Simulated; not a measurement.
# Screening in WS2 (Tungstenite)

Wanted: ε∞ of WS2 (Tungstenite) from perturbation theory and the RPA step of G0W0, with cost.

Program: an electronic-structure code. Level of theory: linear response on PBE, plane waves, PAW. Results are calculated unless marked as measured.

The database entry behind the starting cell differs from later determinations by our own check (an axis about 1.4 % long against later determinations), so it need not match the best structure at ambient conditions.

### 1. The structure

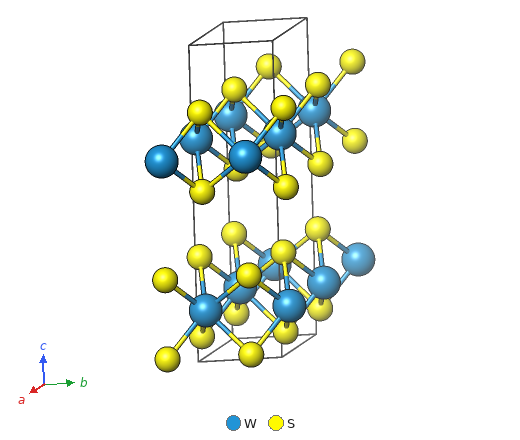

Start, viewed slightly off an axis; tungsten blue, sulfur yellow. 3×2×1 cells are drawn.

The cell and positions come from the Crystallography Open Database and are kept as given unless a step says otherwise. Spin-orbit coupling is left out unless a step names it. The default PAW set here is soft_2. Its files were made with PBE.

### 2. Response to a homogeneous field

The response to a uniform field gives ε∞, a yardstick for the screening that GW builds on its mesh.

This step: dielectric response by perturbation theory, PBE, plane waves, PAW.

Input file input.yaml:

```yaml
crystal:
  lattice:
    - [3.18, 0.0, 0.0]
    - [-1.59, 2.753960784, 0.0]
    - [0.0, 0.0, 12.5]
  atoms:
    - { symbol: W, position: [0.3333333333, 0.6666666667, 0.25] }
    - { symbol: W, position: [0.6666666667, 0.3333333333, 0.75] }
    - { symbol: S, position: [0.3333333333, 0.6666666667, 0.625] }
    - { symbol: S, position: [0.6666666667, 0.3333333333, 0.125] }
    - { symbol: S, position: [0.3333333333, 0.6666666667, 0.875] }
    - { symbol: S, position: [0.6666666667, 0.3333333333, 0.375] }
kpoints:
  mp_grid: { grid: [9, 9, 2] }
hamiltonian:
  xc: pbe
scf:
  occupations: { method: fixed }
dielectric: {}
```

The run is started by

```console
> dft run input.yaml --threads 3 --pin off --max-ram 64512MiB --backend cuda --events-out ev --progress --plain --runs-dir out --devices 1 --max-vram 24GiB  # rebuilt from the run's record
```

Numbers of over 12 decimals in the logs are rounded to 6 here.

Log:

```text
GPUs: using 1 of 1 available (devices: 1).
Engine: dft, x86_64-unknown-linux-gnu
Pseudopotentials: kind: paw
Pseudopotential: W, paw, valence charge 14, recommended cutoff 420 eV (normal), W.paw
Pseudopotential: S, paw, valence charge 6, recommended cutoff 420 eV (normal), S.paw
Functional definition: PBE
  parameter kappa = 0.804
  parameter beta = 0.066725
  exchange = pbe_x(kappa = kappa, mu = beta*pi^2/3)
  correlation = pbe_c(beta = beta)
device memory: the entry about to start is reckoned to put 2.6 GiB on a device that reports 69.8 GiB free (of which the cap on the GPU budget leaves the run 24.0 GiB)
GPU FFT provider: cuFFT
GPU libraries: cuBLAS 13.8.2, cuFFT 12.4.0, cuSOLVER 12.3.4
Crystal: 6 atoms, lattice volume = 109.470 Å³
Basis set: ecut = 420 eV, 2129 PW (Γ), exchange–correlation on 48×48×180 points (8 copies of the dense FFT grid, shifted against one another)
Bands: 32, of which v1, the nominal top of the filled ones, is band 26 counted from 1 (25 counted from 0)
Symmetry: 24 space group operations
k-points: 50 of 162 (irreducible under 2 space group operations, time reversal used)
Non-local potential: W, projectors of the file, l = 0: 3, l = 1: 2, l = 2: 2, l = 3: 1
Non-local potential: S, projectors of the file, l = 0: 2, l = 1: 2, l = 2: 2
PAW form: soft (Blöchl's): semilocal exchange-correlation on the pseudo side does not see the compensation charge
PAW one-centre angular grid: W, 590 points (default); XC on 64 Gauss nodes
PAW one-centre angular grid: S, 110 points (default); XC on 64 Gauss nodes
Initial density: superposition of atomic densities (neutral atoms: chi_scale 0, normalization atom), corrected by the library's trained network
Initial wavefunctions: pseudopotential atomic-orbital guess
GPU buffer pool allocated for 51840 grid points (all kernels)
GPU transforms: local potential and band sums: pruned to the plane-wave sphere, on 24×24×90
Functional: x = pbe(κ = 0.804, μ = 0.219515), c = pbe(β = 0.066725)
SCF iter   1: F=—  HF=-24382.790355 eV  |F-HF|=—  |Δ(HF+E_count)|=         —  Δρ=5.08e-3  dr2=1.61e-2  ethr=1.77e-3  ⟨swp⟩=5.0  Hψ=6458  notcnv=0  defer=151
preconditioner: auto → Resta (q_TF=auto, 2.410 Å⁻¹)  ε∞=7.5  [insulator: Δε(μ)=1.137 eV  Ē_g=8.376 eV  n_scr=26 (ndim 8)  ℏωp=21.3 eV  f_vac=0.025  ε∞_Penn≈7.5]
SCF iter   2: F=—  HF=-24382.794906 eV  |F-HF|=—  |Δ(HF+E_count)|=   4.55e-3  Δρ=2.71e-3  dr2=2.09e-3  ethr=3.09e-5  ⟨swp⟩=2.1  Hψ=2618  notcnv=0  defer=198
SCF iter   3: F=—  HF=-24382.798627 eV  |F-HF|=—  |Δ(HF+E_count)|=   3.72e-3  Δρ=1.22e-3  dr2=4.59e-4  ethr=4.02e-6  ⟨swp⟩=2.1  Hψ=2340  notcnv=0  defer=198
SCF iter   4: F=—  HF=-24382.799656 eV  |F-HF|=—  |Δ(HF+E_count)|=   1.03e-3  Δρ=6.15e-5  dr2=4.50e-6  ethr=8.82e-7  ⟨swp⟩=2.0  Hψ=2510  notcnv=0  defer=198
SCF iter   5: F=—  HF=-24382.799723 eV  |F-HF|=—  |Δ(HF+E_count)|=   6.67e-5  Δρ=1.24e-5  dr2=1.78e-7  ethr=8.66e-9  ⟨swp⟩=2.0  Hψ=2646  notcnv=0  defer=65
SCF iter   6: F=—  HF=-24382.799723 eV  |F-HF|=—  |Δ(HF+E_count)|=   5.56e-8  Δρ=4.00e-6  dr2=2.47e-8  ethr=3.42e-10  ⟨swp⟩=2.5  Hψ=2557  notcnv=0  defer=65
SCF iter   7: F=—  HF=-24382.799723 eV  |F-HF|=—  |Δ(HF+E_count)|=   1.38e-8  Δρ=9.15e-7  dr2=1.73e-9  ethr=4.74e-11  ⟨swp⟩=2.0  Hψ=2317  notcnv=0  defer=65
SCF iter   8: F=-24382.799723 eV  HF=-24382.799723 eV  |F-HF|=1.82e-11  |Δ(HF+E_count)|=   1.04e-9  Δρ=1.59e-7  dr2=4.18e-11  ethr=1.00e-12  ⟨swp⟩=6.3  Hψ=6462  notcnv=0
SCF 1 converged in 8 iterations: F = -24382.799723 eV  dr2 = 4.18e-11
  greatest PAW one-centre occupation: 1.000 electrons in one spin orbital (limit 2), on the W atom at site 1 (counted from 0), in its partial waves of l = 0
the response reads at least the filled bands of the reference SCF and the lowest empty band at each k-point, and that SCF's band table does not vouch for those bands. The notice of the band table in this run's record says why
device memory: the entry about to start is reckoned to put 0.5 GiB on a device that reports 69.7 GiB free (of which the cap on the GPU budget leaves the run 23.9 GiB)
NSCF: frozen V_eff on 1 k-points
device memory: the entry about to start is reckoned to put 0.5 GiB on a device that reports 69.7 GiB free (of which the cap on the GPU budget leaves the run 23.9 GiB)
NSCF: frozen V_eff on 1 k-points
device memory: the entry about to start is reckoned to put 0.5 GiB on a device that reports 69.7 GiB free (of which the cap on the GPU budget leaves the run 23.9 GiB)
NSCF: frozen V_eff on 1 k-points
device memory: the entry about to start is reckoned to put 0.5 GiB on a device that reports 69.7 GiB free (of which the cap on the GPU budget leaves the run 23.9 GiB)
NSCF: frozen V_eff on 1 k-points
device memory: the entry about to start is reckoned to put 0.1 GiB (of the 0.2 GiB reckoned in all, the device holds 0.1 GiB already) on a device that reports 69.7 GiB free (of which the cap on the GPU budget leaves the run 23.9 GiB)
device memory: the entry about to start is reckoned to put 1.8 GiB (of the 1.9 GiB reckoned in all, the device holds 0.1 GiB already) on a device that reports 69.7 GiB free (of which the cap on the GPU budget leaves the run 23.9 GiB)
DFPT response loops at Γ: preconditioner auto → Resta (q_TF=auto, 2.410 Å⁻¹)  ε∞=7.2 (no band partly filled); β = 1.00, the filter's whole step (`scf.mixing.beta` (0.50) is not read by the response loops at its default; to damp them type it under 1.00, their step now; it binds the ground state too); Broyden in place of MSR1
── the response to a field inside a basis, on 10×10×2 k-points: an SCF that follows is theirs, and a resumed run solves both again ──
device memory: the entry about to start is reckoned to put 0.3 GiB on a device that reports 73.3 GiB free (of which the cap on the GPU budget leaves the run 23.9 GiB)
GPU FFT provider: cuFFT
GPU libraries: cuBLAS 13.8.2, cuFFT 12.4.0, cuSOLVER 12.3.4
Bands: 27, of which v1, the nominal top of the filled ones, is band 26 counted from 1 (25 counted from 0)
k-points: 30 of 200 (irreducible under 8 space group operations)
Initial density: handed on by an earlier stage of this run
Initial wavefunctions: pseudopotential atomic-orbital guess (no wavefunctions were taken with the density)
GPU buffer pool allocated for 51840 grid points (all kernels)
GPU transforms: band sums: pruned to the plane-wave sphere, on 24×24×90
Eigensolver: Dense (30 Hₖ)
SCF iter   1: F=—  HF=-24382.742171 eV  |F-HF|=—  |Δ(HF+E_count)|=         —  Δρ=2.71e-4  dr2=1.83e-5  ethr=1.00e-1
preconditioner: auto → Resta (q_TF=auto, 2.410 Å⁻¹)  ε∞=8.7  [insulator: Δε(μ)=1.311 eV  Ē_g=7.682 eV  n_scr=26 (ndim 8)  ℏωp=21.3 eV  f_vac=0.021  ε∞_Penn≈8.7]
SCF iter   2: F=—  HF=-24382.742186 eV  |F-HF|=—  |Δ(HF+E_count)|=   1.46e-5  Δρ=1.49e-4  dr2=5.96e-6  ethr=3.53e-8
SCF iter   3: F=—  HF=-24382.742192 eV  |F-HF|=—  |Δ(HF+E_count)|=   6.32e-6  Δρ=9.37e-6  dr2=1.32e-7  ethr=1.15e-8
SCF iter   4: F=-24382.742192 eV  HF=-24382.742192 eV  |F-HF|=4.31e-9  |Δ(HF+E_count)|=   1.75e-8  Δρ=4.81e-6  dr2=2.83e-8  ethr=2.54e-10
SCF 1 converged in 4 iterations: F = -24382.742192 eV  dr2 = 2.83e-8
  greatest PAW one-centre occupation: 0.999 electrons in one spin orbital (limit 2), on the W atom at site 0 (counted from 0), in its partial waves of l = 0
device memory: the entry about to start is reckoned to put 0.1 GiB (of the 0.1 GiB reckoned in all, the device holds 0.1 GiB already) on a device that reports 73.3 GiB free (of which the cap on the GPU budget leaves the run 23.9 GiB)
device memory: the entry about to start is reckoned to put 2.1 GiB on a device that reports 72.9 GiB free (of which the cap on the GPU budget leaves the run 23.8 GiB)
DFPT response loops at Γ: preconditioner auto → Resta (q_TF=auto, 2.410 Å⁻¹)  ε∞=6.8 (no band partly filled); β = 1.00, the filter's whole step (`scf.mixing.beta` (0.50) is not read by the response loops at its default; to damp them type it under 1.00, their step now; it binds the ground state too); Broyden in place of MSR1
SCF converged after 8 iterations
Free energy (F): -24382.799723 eV
Harris-Foulkes:  -24382.799723 eV  (|F-HF|=1.82e-11)
Internal energy: -24382.799723 eV  (E = F + TS)
E sigma→0 (E₀):  -24382.799723 eV
Fermi energy:    11.265513 eV
--- Per-component energies (eV) ---
  E_band       = -396.018886
  E_kinetic    = 1332.611681
  E_local      = -3640.452141  (includes V_loc(G=0)·N_el)
  E_nonlocal   = 114.706270
  E_hartree    = 1448.734869
  E_xc         = -924.383401
  E_vxc        = -830.174611  (∫ρ·V_xc dr)
  E_paw        = -19526.253765  (= ΣΔE_a)
  E_vpaw       = -270.180024  (= ΣTr[D̂ρ^β])
  E_aug_tail   = -0.000119  (compensation charges beyond the density's cutoff)
  E_ewald      = -3187.763116
  E_smearing   = -0.000000  (= −TS)
  E_closure    = 0.000000  (closes the sum)
  Σ components = -24382.799723   (vs F -24382.799723, Δ=0.00e0)
--- Band table (eV; the first three rows and the last of 50) ---
  k-point 0: bands = [... 22 lower, 8.9991, 9.6946, 10.1736, 11.2655, 13.5106, 13.5106, 13.5185, 13.5185, ... 2 higher]
  k-point 1: bands = [... 22 lower, 8.9779, 8.9779, 10.9617, 10.9617, 13.5075, 13.5075, 13.5075, 13.5075, ... 2 higher]
  k-point 2: bands = [... 22 lower, 9.0281, 9.8848, 10.1679, 10.8854, 13.2100, 13.3671, 13.4213, 13.4835, ... 2 higher]
  k-point 49: bands = [... 22 lower, 8.9086, 8.9086, 9.8494, 9.8494, 12.8970, 12.8970, 13.7355, 13.7355, ... 2 higher]
--- Dielectric response (ions clamped): 3 representative field directions + reference, inside a basis on a mesh of 200 k-points (Σ response iterations 15) ---
  ε∞ (high-frequency dielectric tensor):
       13.771035     0.000000    -0.000000
        0.000000    13.771035     0.000000
       -0.000000     0.000000     5.647633
  Born effective charges Z* (e; rows j = field, columns β = displacement):
    site 0:
        -0.53531   -0.00000    0.00000
        -0.00000   -0.53531   -0.00000
        -0.00000    0.00000   -0.41790
    site 1:
        -0.53531   -0.00000    0.00000
         0.00000   -0.53531   -0.00000
        -0.00000    0.00000   -0.41790
    site 2:
         0.26765    0.00000   -0.00000
        -0.00000    0.26765    0.00000
         0.00000    0.00000    0.20895
    site 3:
         0.26765    0.00000    0.00000
        -0.00000    0.26765   -0.00000
         0.00000   -0.00000    0.20895
    site 4:
         0.26765    0.00000   -0.00000
        -0.00000    0.26765   -0.00000
        -0.00000   -0.00000    0.20895
    site 5:
         0.26765    0.00000   -0.00000
         0.00000    0.26765    0.00000
        -0.00000    0.00000    0.20895
  Z* charge neutrality: 1.540e-2 e pre-enforcement
  solved inside a basis spanned on kpoints, on 10×10×2 k-points, its susceptibility summed on 16×16×4: ε∞ is read to err by 6.2e-2, Z* by 1.9e-2 e (field_mesh: kpoints solves on kpoints); Z* is corrected for what the basis lacks
```

It took 26 s on 1 × NVIDIA H100 80GB HBM3 (shared by 3 runs) with 3 threads of AMD EPYC 7R13 (Zen 3), shared host; peak memory 1.8 GiB.

The column dr2 measures how far the density is from self-consistency, as an energy; F and HF (Harris–Foulkes) agree once it is small.

This step gave:

- stated error of ε∞: 0.062

One over ε∞ averages 0.11, well under the quarter of exact exchange in PBE0, which by this rule of thumb may open the gap too far.

High-frequency dielectric tensor:

```
13.77  0.00  0.00
 0.00 13.77  0.00
 0.00  0.00  5.65
```

Born effective charge (e), principal values of the symmetric part by kind of site:

```
atom  atoms with these values      low   middle     high     mean
  W1                        2  -0.5353  -0.5353  -0.4179  -0.4962
  S3                        4   0.2089   0.2676   0.2676   0.2481
```

In full for W1:

```
-0.5353  0.0000  0.0000
 0.0000 -0.5353  0.0000
 0.0000  0.0000 -0.4179
```

### 3. RPA screening from the G0W0 run

Now the one-shot GW correction: screening in the RPA, then the self-energy of the levels asked for.

This step: G0W0 on PBE, plane waves, PAW.

input.yaml, as its differences from that of step 2:

```diff
@@ -13,3 +13,3 @@
 kpoints:
-  mp_grid: { grid: [9, 9, 2] }
+  mp_grid: { grid: [6, 6, 2] }
 hamiltonian:
@@ -18,2 +18,7 @@
   occupations: { method: fixed }
-dielectric: {}
+gw:
+  n_empty_bands: 703
+  ecut_chi: 200.0
+  qp_bands: [v2, c2]
+  qp_kpoints: band_edges
+  screening: { model: contour_deformation }
```

Log:

```text
GPUs: using 1 of 1 available (devices: 1).
[...]
GPU FFT provider: cuFFT
GPU libraries: cuBLAS 13.8.2, cuFFT 12.4.0, cuSOLVER 12.3.4
Crystal: 6 atoms, lattice volume = 109.470 Å³
Basis set: ecut = 420 eV, 2129 PW (Γ)
Bands: 32, of which v1, the nominal top of the filled ones, is band 26 counted from 1 (25 counted from 0)
[... 1 set-up line as in the run before ...]
[...]
k-points: 14 of 72
[...]
1    28     13.5077   -13.6700    -4.4440   -18.2965  0.7541    13.6907    13.6901  root
[...]
13    25     10.6075   -18.8759     0.3664   -18.1348  0.7551    10.2311    10.2328  root
    13    26     10.6075   -18.8759     0.3664   -18.1348  0.7551    10.2311    10.2328  root
    13    27     12.4366   -15.7105    -4.0139   -19.8326  0.7522    12.5449    12.5447  root
    13    28     12.4366   -15.7105    -4.0139   -19.8326  0.7522    12.5449    12.5447  root
[key lines of the parts left out:]
SCF converged after 6 iterations
Free energy (F): -24382.796141 eV
Fermi energy:    11.265030 eV
```

It took 40 s on 1 × NVIDIA H100 80GB HBM3 (shared by 3 runs) with 3 threads; peak memory 2.6 GiB.

Numbers from this step:

```yaml
bands_summed: 729
rpa_eps_infinity_on_this_mesh_eigenvalues: 5.405, 13.95, 13.95
plane_waves_in_the_screening_matrix: 713
g0w0_gap_on_the_mesh: 1.460 eV
k_of_the_valence_top: 0, 0, 0
k_of_the_conduction_bottom: 0.1667, 0.1667, 0
starting_gap_on_the_mesh: 1.047 eV
least_direct_g0w0_gap_on_the_computed_points: 2.212 eV
```

The gap on the mesh goes from 1.05 eV to 1.46 eV, a correction of +0.41 eV. Between the two edge states, bare exchange in place of the xc potential would open the gap by 4.64 eV, and correlation takes back 4.23 eV.

Mean over the mesh in bins of 0.25 1/Å. The static inverse dielectric function, diagonal by length of q+G:

| length of q+G (Å⁻¹) | static inverse dielectric function, diagonal |
| --- | --- |
| 0.25 | 0.197 |
| 1.04 | 0.279 |
| 1.75 | 0.486 |
| 2.50 | 0.663 |
| 3.26 | 0.782 |
| 4.25 | 0.880 |
| 5.00 | 0.928 |
| 5.75 | 0.958 |
| 6.50 | 0.976 |
| 7.18 | 0.987 |

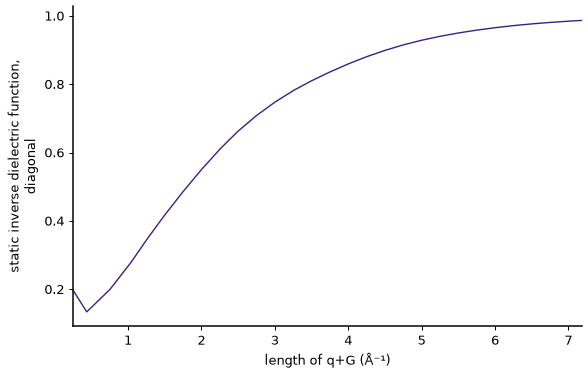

Static inverse dielectric function, diagonal against length of q+G.

### 4. The values together

Times are wall times on 1 × NVIDIA H100 80GB HBM3 (shared by 3 runs) with 3 threads of AMD EPYC 7R13 (Zen 3), shared host, good to a factor of about two.

```csv
method,mesh,"ε∞, low",middle,high,mean,time
perturbation theory (local fields and xc kernel),9×9×2 (response on 200 points),5.65,13.77,13.77,11.06,26 s
"RPA with local fields, on the GW mesh",6×6×2,5.41,13.95,13.95,11.10,40 s
```

### 5. Outcome

```
perturbation theory (local fields and xc kernel) : 5.65, 13.77, 13.77
RPA with local fields, on the GW mesh            : 5.41, 13.95, 13.95
```

What this shows: Mean Born effective charge: W1 -0.4962, S3 0.2481 e. The RPA values on the 6×6×2 mesh average 1.00 times those of perturbation theory (means 11.10 and 11.06, which can hide unlike anisotropies). Without the xc kernel RPA should lie a little lower; here the means agree. PBE usually puts the gap too low, which tends to raise ε∞. Ions are clamped, so the lattice part of the static constant is not in these numbers.

[Paths, hosts, dates, memory and timing lines, banners, echoed tables and standing remarks are left out of the program output.]

[Logs are printed without paths, hosts, clocks, repeated set-up lines and the standing remarks that a program may print on its own settings, such as how far it seeks lower states.]

[Runs of the session that timed out or met a known fault of the program may be left out.]

[Cells called generated may have been cut or substituted from an entry of the Crystallography Open Database or the Materials Project.]

[Hosts, paths, dates, database ids (printed as entryN), source tags and the programs' standing remarks are cut or masked in the printed files.]
